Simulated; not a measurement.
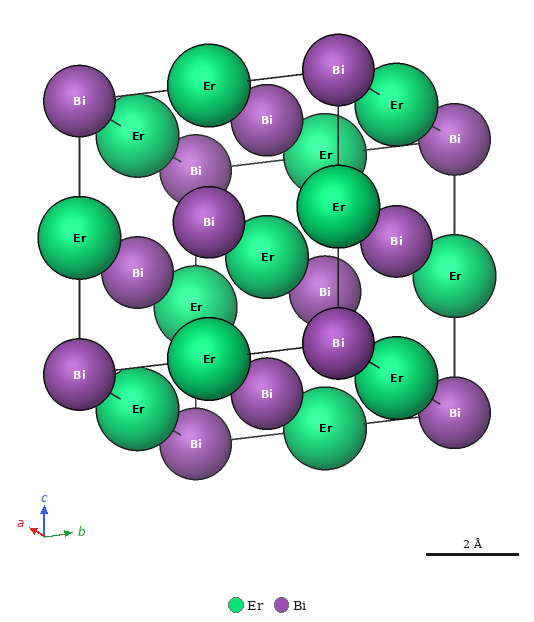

Figure 1. The structure as given in the input (spheres-only view of the cell 4 times as large as that of the calculation, set on its symmetry axes, seen at an oblique angle).

# Single-point calculation, with input and output: ErBi (part 1 of 2)

The run: single-point calculation of ErBi (Fm-3m, 2 atoms in the cell). Method and program: DFT, PBE, all-electron LAPW, scalar-relativistic, spin-polarised.

The structure derives from an entry of the Crystallography Open Database. It belongs to a series of runs on one base structure; here: collinear moments without spin-orbit coupling, LAPW. Figures and captions count atoms from 1; the log counts them from 0 in places.

## Input file
```yaml
crystal:
  lattice:
    - [0.0, 3.093, 3.093]
    - [3.093, 0.0, 3.093]
    - [3.093, 3.093, 0.0]
  atoms:
    - { symbol: Er, position: [0.5, 0.5, 0.5], spin: 2.6 }
    - { symbol: Bi, position: [0.0, 0.0, 0.0] }
magnetization:
  spin_polarized: true
kpoints:
  mp_grid: { grid: [7, 7, 7] }
scf:
  occupations: { method: fermi_dirac, width: 0.1 }
  convergence: { dr2_threshold: 1.0e-09 }
hamiltonian:
  xc: pbe
  pseudopotentials: { kind: all_electron, lapw: { basis_error: 0.00025 } }
output:
  eigenvalues: false
checkpoint:
  write: state
  compress: false
  write_every: 100000
```

Run on 3 threads of Intel Xeon @ 2.50GHz (Skylake/Cascade Lake), 12 GiB of memory available, shared host.

Launched with:
```bash
dft run input.yaml --threads 3 --pin off --max-ram 6144MiB --backend cpu --events-out ev --progress --plain --runs-dir out
```

## Output
```
Warning: where this run starts from atoms, the 4f shell of Er (site 0, from 0) starts with a moment of 3.00 μB, by Hund's first rule and in the place of the 2.60 μB that the deck gives it, the electrons of either spin spread evenly over its orbitals. The first iterations hold it so, then one of them chooses the order of the orbitals in the run's own bands; that SCF has its whole band count from the start. To start from spheres of the given moment, with no order chosen, type scf.initial_density.shell_occupations: []
settings of this run that can trade accuracy for cost: output.eigenvalues: false. Do not mix this run's numbers with those of runs without the same settings; the input reference describes each key
LAPW: plane waves up to 8.140 Å⁻¹, error target 2.5e-4 eV per atom; small_component_spin mean_spin; Er in spheres of 1.572 Å, 38 of its electrons in bands, Dirac shells []; Bi in spheres of 1.521 Å, 37 of its electrons in bands, Dirac shells [] (how accurate: hamiltonian.pseudopotentials.lapw.basis_error, Limitations)
Engine: dft, x86_64-unknown-linux-gnu
Pseudopotentials: kind: all_electron
Pseudopotential: Er, LAPW, valence charge 38, lapw/all_electron/scalar/gaussian/Er, Koelling and Harmon's equation, gaussian nucleus
Pseudopotential: Bi, LAPW, valence charge 37, lapw/all_electron/scalar/gaussian/Bi, Koelling and Harmon's equation, gaussian nucleus
Functional definition: PBE
  parameter kappa = 0.804
  parameter beta = 0.06672455060314922
  exchange = pbe_x(kappa = kappa, mu = beta*pi^2/3)
  correlation = pbe_c(beta = beta)
Crystal: 2 atoms, lattice volume = 59.179 Å³
Basis set: ecut = 252.4255905612716 eV, 537 PW (Γ), exchange–correlation at level 2
Bands: 47, of which v1, the nominal top of the filled ones, is band 38 counted from 1 (37 counted from 0)
Symmetry: 48 space group operations
Space group: Fm-3m (ITA 225), of the structure as read, at distance tolerance 3.9e-5 Å
Magnetic group: BNS 225.116 (UNI 1618), of the structure as read, at distance tolerance 3.9e-5 Å
k-points: 20 of 343
Non-local potential: Er, projectors of the file, none
Non-local potential: Bi, projectors of the file, none
Initial density: superposition of atomic densities (chi_scale 0.1, normalization cell, long waves kept (reshape's long-wave potential 0.00 eV rms))
Initial wavefunctions: plane waves of lowest kinetic energy (no species holds an atomic orbital)
Functional: x = pbe(κ = 0.804, μ = 0.2195149727645171), c = pbe(β = 0.06672455060314922)
iter 1 solved again at ethr=8.76e-3 eV; its pass at ethr=1.00e-1 eV (dr2=6.57e0 eV) is discarded
SCF iter   1: F=—  HF=-941775.270818 eV  |F-HF|=—  |Δ(HF+E_count)|=         —  Δρ=8.73e-3 (↑8.73e-3 ↓6.42e-3)  dr2=1.87e-1  dr2_m=6.34e-3  M=2.810 μB ∫|m|=2.810 μB  β_m=0.30  ethr=8.76e-3  ⟨swp⟩=2.0  Hψ=11160  notcnv=0
preconditioner: auto → Kerker (q_TF=auto, 2.838 Å⁻¹)  [metal: Δε(μ)=0.079 eV  Ē_g=16.958 eV  σ=0.100 eV  W_gap=0.19  n_scr=14 (ndim 8)  ℏωp=28.6 eV  f_vac=0.047  D(μ)=2.76/eV (n_scr^D=26)]
spin=Collinear: Kerker preconditioning applied to the charge; magnetization (m = ρ↑ − ρ↓) channel mixes plain (no charge-response kernel on spin).
SCF iter   2: F=—  HF=-941773.197336 eV  |F-HF|=—  |Δ(HF+E_count)|=    2.07e0  Δρ=7.95e-3 (↑7.95e-3 ↓5.90e-3)  dr2=2.09e-1  dr2_m=2.66e-3  M=2.822 μB ∫|m|=2.822 μB  β_m=0.43  ethr=2.50e-4  ⟨swp⟩=2.0  Hψ=5570  notcnv=0
SCF iter   3: F=—  HF=-941773.758695 eV  |F-HF|=—  |Δ(HF+E_count)|=   5.61e-1  Δρ=5.89e-3 (↑5.89e-3 ↓4.37e-3)  dr2=1.12e-1  dr2_m=2.09e-3  M=2.789 μB ∫|m|=2.789 μB  β_m=0.43  ethr=2.50e-4  ⟨swp⟩=2.0  Hψ=5533  notcnv=0
SCF iter   4: F=—  HF=-941773.025746 eV  |F-HF|=—  |Δ(HF+E_count)|=   7.33e-1  Δρ=2.64e-3 (↑2.64e-3 ↓2.19e-3)  dr2=2.10e-2  dr2_m=8.56e-4  M=2.738 μB ∫|m|=2.738 μB  β_m=0.76  ethr=1.50e-4  ⟨swp⟩=2.0  Hψ=5011  notcnv=0
SCF iter   5: F=—  HF=-941772.765551 eV  |F-HF|=—  |Δ(HF+E_count)|=   2.60e-1  Δρ=1.86e-3 (↑8.47e-4 ↓1.86e-3)  dr2=5.24e-3  dr2_m=3.27e-4  M=2.655 μB ∫|m|=2.655 μB  β_m=0.88  ethr=2.81e-5  ⟨swp⟩=2.0  Hψ=5580  notcnv=0
SCF iter   6: F=—  HF=-941772.396176 eV  |F-HF|=—  |Δ(HF+E_count)|=         —  Δρ=1.11e-3 (↑9.58e-4 ↓1.11e-3)  dr2=3.71e-3  dr2_m=1.27e-4  M=2.629 μB ∫|m|=2.634 μB  β_m=0.88  ethr=6.99e-6  ⟨swp⟩=3.0  Hψ=5970  notcnv=0
Mixer restart at iter 6: flushing history
SCF iter   7: F=—  HF=-941772.691482 eV  |F-HF|=—  |Δ(HF+E_count)|=         —  Δρ=4.18e-3 (↑1.26e-3 ↓4.18e-3)  dr2=2.26e-2  dr2_m=2.81e-3  M=2.762 μB ∫|m|=2.767 μB  β_m=0.88  ethr=4.95e-6  ⟨swp⟩=2.8  Hψ=5722  notcnv=0
Mixer restart at iter 7: flushing history
SCF iter   8: F=—  HF=-941772.909415 eV  |F-HF|=—  |Δ(HF+E_count)|=         —  Δρ=4.72e-3 (↑2.42e-3 ↓4.72e-3)  dr2=5.99e-2  dr2_m=1.54e-3  M=2.628 μB ∫|m|=2.634 μB  β_m=0.88  ethr=4.95e-6  ⟨swp⟩=3.0  Hψ=6444  notcnv=0
Mixer restart at iter 8: flushing history
SCF iter   9: F=—  HF=-941774.527345 eV  |F-HF|=—  |Δ(HF+E_count)|=    1.62e0  Δρ=7.36e-3 (↑5.04e-3 ↓7.36e-3)  dr2=1.91e-1  dr2_m=1.57e-3  M=2.768 μB ∫|m|=2.777 μB  β_m=0.53  ethr=4.95e-6  ⟨swp⟩=4.0  Hψ=6912  notcnv=0  recentre
SCF iter  10: F=—  HF=-941772.682880 eV  |F-HF|=—  |Δ(HF+E_count)|=    1.84e0  Δρ=6.08e-4 (↑2.90e-4 ↓6.08e-4)  dr2=9.68e-4  dr2_m=2.50e-5  M=2.678 μB ∫|m|=2.684 μB  β_m=0.55  ethr=4.95e-6  ⟨swp⟩=3.4  Hψ=6554  notcnv=0
iter 11 solved again at ethr=1.01e-7 eV; its pass at ethr=1.29e-6 eV (dr2=7.57e-5 eV) is discarded
SCF iter  11: F=—  HF=-941772.713484 eV  |F-HF|=—  |Δ(HF+E_count)|=         —  Δρ=2.08e-4 (↑8.79e-5 ↓2.08e-4)  dr2=7.57e-5  dr2_m=6.13e-6  M=2.680 μB ∫|m|=2.686 μB  β_m=0.77  ethr=1.01e-7  ⟨swp⟩=2.0  Hψ=9727  notcnv=0
the basis was enlarged: its passes take 10.6 MiB over the memory plan, 3 of 3 planned eigensolver slots
SCF iter  12: F=—  HF=-941772.717439 eV  |F-HF|=—  |Δ(HF+E_count)|=   3.96e-3  Δρ=2.29e-4 (↑9.27e-5 ↓2.29e-4)  dr2=7.16e-5  dr2_m=9.76e-6  M=2.673 μB ∫|m|=2.679 μB  β_m=0.82  ethr=1.01e-7  ⟨swp⟩=3.0  Hψ=5923  notcnv=0
SCF iter  13: F=—  HF=-941772.718287 eV  |F-HF|=—  |Δ(HF+E_count)|=   8.48e-4  Δρ=1.83e-4 (↑7.29e-5 ↓1.83e-4)  dr2=6.48e-5  dr2_m=4.92e-6  M=2.665 μB ∫|m|=2.671 μB  β_m=0.91  ethr=9.55e-8  ⟨swp⟩=3.0  Hψ=5888  notcnv=0
SCF iter  14: F=—  HF=-941772.718552 eV  |F-HF|=—  |Δ(HF+E_count)|=   2.65e-4  Δρ=1.51e-4 (↑5.04e-5 ↓1.51e-4)  dr2=4.02e-5  dr2_m=3.40e-6  M=2.666 μB ∫|m|=2.672 μB  β_m=0.95  ethr=8.65e-8  ⟨swp⟩=2.1  Hψ=5601  notcnv=0
SCF iter  15: F=—  HF=-941772.718650 eV  |F-HF|=—  |Δ(HF+E_count)|=   9.84e-5  Δρ=3.35e-5 (↑3.35e-5 ↓2.82e-5)  dr2=5.94e-6  dr2_m=2.06e-8  M=2.660 μB ∫|m|=2.667 μB  β_m=0.94  ethr=5.36e-8  ⟨swp⟩=2.9  Hψ=5659  notcnv=0
SCF iter  16: F=—  HF=-941772.718659 eV  |F-HF|=—  |Δ(HF+E_count)|=   9.26e-6  Δρ=2.34e-5 (↑2.34e-5 ↓1.31e-5)  dr2=1.63e-6  dr2_m=4.98e-8  M=2.661 μB ∫|m|=2.668 μB  β_m=0.97  ethr=7.92e-9  ⟨swp⟩=2.0  Hψ=5597  notcnv=0
SCF iter  17: F=—  HF=-941772.718673 eV  |F-HF|=—  |Δ(HF+E_count)|=   1.38e-5  Δρ=7.99e-6 (↑7.99e-6 ↓5.30e-6)  dr2=1.33e-7  dr2_m=9.29e-9  M=2.662 μB ∫|m|=2.668 μB  β_m=0.88  ethr=2.17e-9  ⟨swp⟩=2.0  Hψ=5597  notcnv=0
SCF iter  18: F=—  HF=-941772.718673 eV  |F-HF|=—  |Δ(HF+E_count)|=   2.22e-7  Δρ=7.35e-6 (↑3.19e-6 ↓7.35e-6)  dr2=1.18e-7  dr2_m=6.67e-9  M=2.663 μB ∫|m|=2.669 μB  β_m=0.83  ethr=1.77e-10  ⟨swp⟩=3.0  Hψ=6010  notcnv=0
SCF iter  19: F=—  HF=-941772.718675 eV  |F-HF|=—  |Δ(HF+E_count)|=   1.31e-6  Δρ=1.41e-6 (↑1.27e-6 ↓1.41e-6)  dr2=6.62e-9  dr2_m=2.79e-11  M=2.662 μB ∫|m|=2.669 μB  β_m=0.63  ethr=1.57e-10  ⟨swp⟩=3.0  Hψ=5863  notcnv=0
SCF iter  20: F=—  HF=-941772.718675 eV  |F-HF|=—  |Δ(HF+E_count)|=   5.74e-8  Δρ=1.18e-6 (↑6.24e-7 ↓1.18e-6)  dr2=2.58e-9  dr2_m=1.80e-10  M=2.662 μB ∫|m|=2.669 μB  β_m=0.79  ethr=9.81e-12 (applied; sched 8.83e-12)  ⟨swp⟩=3.0  Hψ=5841  notcnv=0
SCF iter  21: F=—  HF=-941772.718675 eV  |F-HF|=—  |Δ(HF+E_count)|=   4.47e-8  Δρ=2.72e-7 (↑2.00e-7 ↓2.72e-7)  dr2=2.04e-10  dr2_m=4.97e-12  M=2.662 μB ∫|m|=2.669 μB  β_m=0.89  ethr=9.36e-12 (applied; sched 3.45e-12)  ⟨swp⟩=2.1  Hψ=5601  notcnv=0
SCF iter  22: F=—  HF=-941772.718675 eV  |F-HF|=—  |Δ(HF+E_count)|=   1.05e-9  Δρ=3.25e-7 (↑1.13e-7 ↓3.25e-7)  dr2=1.69e-10  dr2_m=1.49e-11  M=2.662 μB ∫|m|=2.669 μB  β_m=0.95  ethr=9.36e-12 (applied; sched 1.00e-12)  ⟨swp⟩=2.0  Hψ=5597  notcnv=0
SCF iter  23: F=—  HF=-941772.718675 eV  |F-HF|=—  |Δ(HF+E_count)|=  3.49e-10  Δρ=4.88e-8 (↑4.05e-8 ↓4.88e-8)  dr2=9.70e-12  dr2_m=1.43e-13  M=2.662 μB ∫|m|=2.669 μB  β_m=0.84  ethr=9.36e-12 (applied; sched 1.00e-12)  ⟨swp⟩=2.0  Hψ=5597  notcnv=0
SCF iter  24: F=-941772.718675 eV  HF=-941772.718675 eV  |F-HF|=3.49e-10  |Δ(HF+E_count)|=  2.33e-10  Δρ=1.47e-7 (↑4.57e-8 ↓1.47e-7)  dr2=3.28e-11  dr2_m=3.36e-12  M=2.662 μB ∫|m|=2.669 μB  ethr=9.36e-12 (applied; sched 1.00e-12)  ⟨swp⟩=2.0  Hψ=5597  notcnv=0
SCF 1 converged in 24 iterations: F = -941772.718675 eV  dr2 = 3.28e-11
Symmetry: 12 space group operations
k-points: 44 of 343
iter 1 solved again at ethr=8.76e-3 eV; its pass at ethr=1.00e-1 eV (dr2=6.57e0 eV) is discarded
```

Time and hardware: the run behind this (2 atoms in its input) needed 2.5 min of wall time on 3 threads of Intel Xeon Platinum 8259CL (Skylake/Cascade Lake). The machine was shared, and the program was a development build.
